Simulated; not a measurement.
# ZnS: electron bands

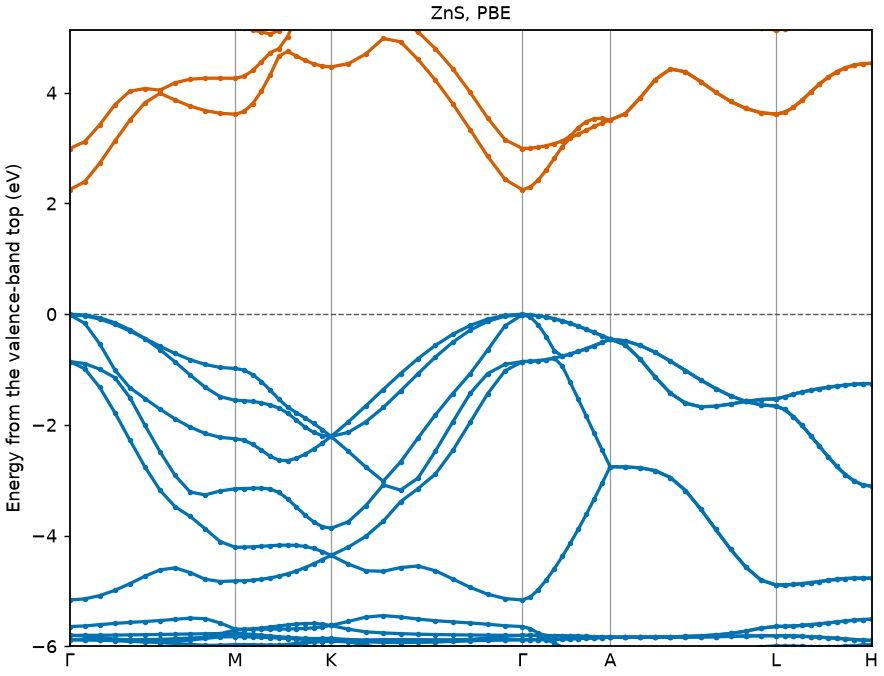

Wurtzite-2H (ZnS) in the hexagonal space group P6₃mc, a = 3.811 Å and c = 6.234 Å. The plot shows bands taken from a PBE calculation by the program (a plane-wave cutoff of 420 eV and 12 × 12 × 6 k-points). Dots are the computed points. Zero is the top of the valence band.

Both band edges lie at Γ on this path. The smallest gap on the path, 2.25 eV, is a vertical one to within 0.01 eV. The top valence bands (6 of them) reach down to −5.2 eV. PBE as a rule gives too small a gap, so the measured one is probably larger.

| point | highest filled (eV) | lowest empty (eV) | difference (eV) |
| --- | --- | --- | --- |
| Γ | 0.00 | 2.25 | 2.25 |
| M | −0.98 | 3.61 | 4.59 |
| K | −2.21 | 4.47 | 6.68 |
| A | −0.45 | 3.51 | 3.96 |
| L | −1.53 | 3.61 | 5.14 |
| H | −1.25 | 4.53 | 5.79 |

Cost of the run (SCF, bands and DOS, PBE, ZnS, 4 atoms, k-mesh 12×12×6, cutoff 420 eV, dense mesh 12×12×6): 5.6 s of wall time on 4 threads of Intel Xeon 6975P-C (Granite Rapids), shared host.
